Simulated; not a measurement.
# Predicting a coupling of Cu2SeO4 from a short series in U

One exchange coupling of Cu2SeO4 was computed for several values of U. Fit a simple law to all rows but one, and predict the row left out.

Program: an electronic-structure code. Level of theory: PBEsol with U = 6 eV on Cu d; plane-wave spin-polarised DFT, collinear, default PAW files, exchange couplings from one run's states. Results are calculated unless marked as measured.

In doubt: couplings from runs with rigid moments are approximate, which bears on exchange couplings and what follows from them.

### Step 1. Set-up

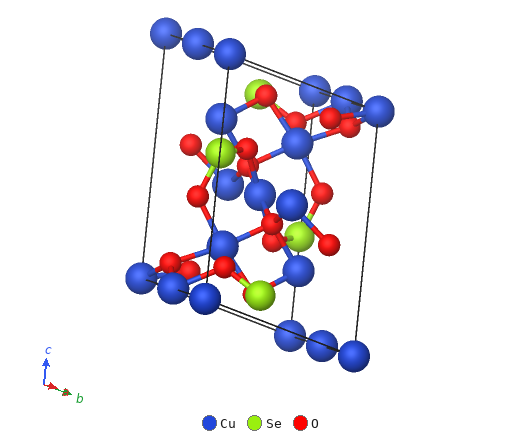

The starting structure, seen from a free direction (copper blue, selenium green, oxygen red). Bonds to atoms that aren't drawn are left out. Some periodic images of atoms are drawn too.

### Step 2. The reference run

File input.yaml:

```yaml
crystal:
  lattice:
    - [6.9939661468, 0.0, 0.0]
    - [0.0, 5.93728289, 0.0]
    - [-6.6400588121, 0.0, 8.448531242]
  atoms:
    - { symbol: Cu, position: [0.49176833, 0.29589843, 0.24107872], spin: 0.6 }
    - { symbol: Cu, position: [0.50823167, 0.79589843, 0.25892128], spin: -0.6 }
    - { symbol: Cu, position: [0.50823167, 0.70410157, 0.75892128], spin: -0.6 }
    - { symbol: Cu, position: [0.0, 0.5, 0.5], spin: -0.6 }
    - { symbol: Cu, position: [0.0, 0.0, 0.0], spin: 0.6 }
    - { symbol: Cu, position: [0.5, 0.0, 0.0], spin: 0.6 }
    - { symbol: Cu, position: [0.5, 0.5, 0.5], spin: -0.6 }
    - { symbol: Cu, position: [0.49176833, 0.20410157, 0.74107872], spin: 0.6 }
    - { symbol: Se, position: [0.834201, 0.07470642, 0.59911622] }
    - { symbol: Se, position: [0.165799, 0.92529358, 0.40088378] }
    - { symbol: Se, position: [0.165799, 0.57470642, 0.90088378] }
    - { symbol: Se, position: [0.834201, 0.42529358, 0.09911622] }
    - { symbol: O, position: [0.04796893, 0.28722196, 0.09943518] }
    - { symbol: O, position: [0.95203107, 0.71277804, 0.90056482] }
    - { symbol: O, position: [0.58661987, 0.06193626, 0.39864056] }
    - { symbol: O, position: [0.34561456, 0.46851555, 0.59861863] }
    - { symbol: O, position: [0.73802554, 0.21541393, 0.15783271] }
    - { symbol: O, position: [0.26197446, 0.71541393, 0.34216729] }
    - { symbol: O, position: [0.34561456, 0.03148445, 0.09861863] }
    - { symbol: O, position: [0.04796893, 0.21277804, 0.59943518] }
    - { symbol: O, position: [0.41338013, 0.93806374, 0.60135944] }
    - { symbol: O, position: [0.65438544, 0.96851555, 0.90138137] }
    - { symbol: O, position: [0.95203107, 0.78722196, 0.40056482] }
    - { symbol: O, position: [0.73802554, 0.28458607, 0.65783271] }
    - { symbol: O, position: [0.41338013, 0.56193626, 0.10135944] }
    - { symbol: O, position: [0.26197446, 0.78458607, 0.84216729] }
    - { symbol: O, position: [0.58661987, 0.43806374, 0.89864056] }
    - { symbol: O, position: [0.65438544, 0.53148445, 0.40138137] }
magnetization:
  spin_polarized: true
kpoints:
  mp_grid: { grid: [4, 4, 4] }
  band_path:
    path:
      - [0.0, 0.0, 0.0]
      - [0.5, 0.0, 0.0]
      - [0.5, 0.5, 0.0]
      - [0.0, 0.0, 0.0]
      - [0.0, 0.0, 0.5]
      - [0.5, 0.5, 0.5]
      - [0.0, 0.5, 0.0]
    npoints: 11
hamiltonian:
  xc: pbesol
  hubbard:
    sites: [{ species: Cu, l: d, u_eff: 6.0, starting_ns: occupation_matrices }]
scf:
  occupations: { method: fermi_dirac, width: 0.02 }
  lower_state_search: "off"
output:
  write_bands: true
  eigenstates:
    nscf_kmesh: { grid: [4, 4, 4] }
    top_band: c312
    exchange_couplings: { magnetic: [{ species: Cu }], moments: rigid }
checkpoint:
  read: ground.run
```

Launch:

```console
$ dft run input.yaml --threads 32 --pin off --max-ram 92160MiB --backend cuda --events-out ev --progress --plain --runs-dir out --max-vram 78GiB
```

Numbers of over 12 decimals in the logs are rounded to 6 here.

What it wrote:

```text
[...]
k-point 0 ↑: bands = [... 152 lower, 6.9673, 7.2713, 7.4377, 7.5310, 8.9976, 9.4233, 9.4875, 9.5847, ... 31 higher]
  k-point 1 ↑: bands = [... 152 lower, 6.9798, 7.2095, 7.4666, 7.5152, 8.9916, 9.4140, 9.4754, 9.5634, ... 31 higher]
  k-point 2 ↑: bands = [... 152 lower, 6.9771, 7.1648, 7.4652, 7.5175, 8.9862, 9.4042, 9.4604, 9.5446, ... 31 higher]
  k-point 35 ↓: bands = [... 152 lower, 7.0065, 7.0617, 7.4851, 7.5545, 9.0525, 9.1145, 9.3982, 9.4386, ... 31 higher]
Occupation matrices written to <dir>
[key lines of the parts left out:]
SCF converged after 17 iterations
Magnetization: 0.0000 μB (156.0000 up, 156.0000 down)
Free energy (F): -83350.186354 eV
Fermi energy:    8.225452 eV
```

The job ended after 30 s (1 × NVIDIA GB200 with 32 threads of Arm Neoverse V2, shared host; peak memory 4.8 GiB).

The state is antiferromagnetic, the couplings are taken by the formula for rigid moments, and E = −Σ J_ij e_i·e_j over ordered pairs of unit vectors. The series follows the Cu–Cu pairs at 2.97 Å that are the strongest in this run (other pairs at that distance have -4.88 to -4.88 meV and are not followed). The other runs read the same saved state with another U_eff and converge it again.

### Step 3. The series

| U (eV) | J (meV) | mean-field temperature (K) | largest moment (μB) | cheapest rotation on the mesh | gap |
| --- | --- | --- | --- | --- | --- |
| 0 | -9.318 | 202 | 0.52 | negative | open |
| 3.6 | ? | ? | ? | ? | ? |
| 6 | -5.659 | 110 | 0.64 | negative | open |
| 8.4 | -4.454 | 87.0 | 0.68 | negative | open |

The cheapest rotation is the lowest energy of a small turn of the moments; a negative one marks a state that is not the lowest by its couplings. Wanted: J at U = 3.6 eV.

### Step 4. The fit

As a first guess: antiferromagnetic exchange by virtual hops, direct or through an anion, goes as t²/(U + Δ) in its simplest form, with a hopping t and an offset Δ that U does not change. Then 1/|J| is a straight line in U: 1/|J| = a + b U.

| x = U | y = 1/\|J\| | x − x̄ | y − ȳ | fit |
| --- | --- | --- | --- | --- |
| 0 | 0.1073 | -4.8 | -0.0622 | 0.1047 |
| 6 | 0.1767 | 1.20 | 0.00719 | 0.1857 |
| 8.4 | 0.2245 | 3.60 | 0.0550 | 0.2181 |

With x̄ = 4.8 and ȳ = 0.1695, least squares gives b = Σ(x − x̄)(y − ȳ)/Σ(x − x̄)² = 0.01349 and a = ȳ − b x̄ = 0.1047. At x = 3.6 the line gives y = 0.1533, so J = -6.52 meV.

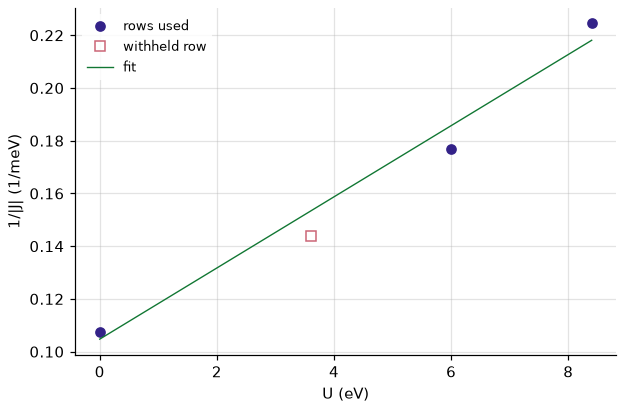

The straight-line fit, with the withheld run beside it.

### Step 5. What came out

```json
{
  "J predicted by the fit": "-6.52 meV",
  "J of the withheld run": "-6.94 meV",
  "mean-field temperature of the withheld run": "136 K",
  "largest moment of the withheld run": "0.601 μB",
  "its cheapest rotation and gap": "negative, open"
}
```

What this shows: The fit predicts -6.52 meV, and the withheld run gave -6.94 meV: a miss of 6.1 %. The line holds the rows used within 5 % of J. No offset Δ is read from this fit. A straight line in J itself holds these rows as well or better (within 3 %), so the series does not single out the hopping form. In 4 of the 4 runs the program gave no Tyablikov temperature (state not lowest). In every row the state is not the lowest by its own couplings, so another order may lie lower. Where the cheapest rotation is negative the state is not the lowest by its own couplings, or nearly so, and the mean-field temperature can be that of another order; the fit is made on J alone.

**Limits.** Couplings at rigid moments can miss size and sign. Temperatures are mean-field values for classical spins, which lie above the model's own transition. Against total energies, these couplings put the other orders at -1.3 meV («antiferro ++−−−+−+», self-consistent 0.18), -4.5 meV («antiferro +−+−+−+−», self-consistent 0.28), 18 meV («ferro ++++++++», self-consistent 4.9) and 10 meV («antiferro ++−+−−+−», self-consistent 6.3) a magnetic atom above «antiferro +−−−++−+» (free energies at a smearing of 0.02 eV; pairs out to 8.0 Å, the last 1 Å of which moves the sums by up to 0.14 meV; q in fractions of the reciprocal vectors of the smallest cell). The cell is a computed entry of a database, at its computed volume; whether it is the phase that this substance takes at low temperature was not checked, so the results belong to this structure alone. The program's own search for lower states was off in the run that this rests on.

[Logs and program files are shortened in this print: banners, set-up blocks, solver, clock and traceback lines can be left out without a mark of their own.]

[Logs are printed without paths, hosts, clocks, repeated set-up lines and the standing remarks that a program may print on its own settings, such as how far it seeks lower states.]

[Hosts, paths, dates, database ids (printed as entryN), source tags and the programs' standing remarks are cut or masked in the printed files.]

[Where a cell is said to come from a database of computed structures, the database is the Materials Project.]
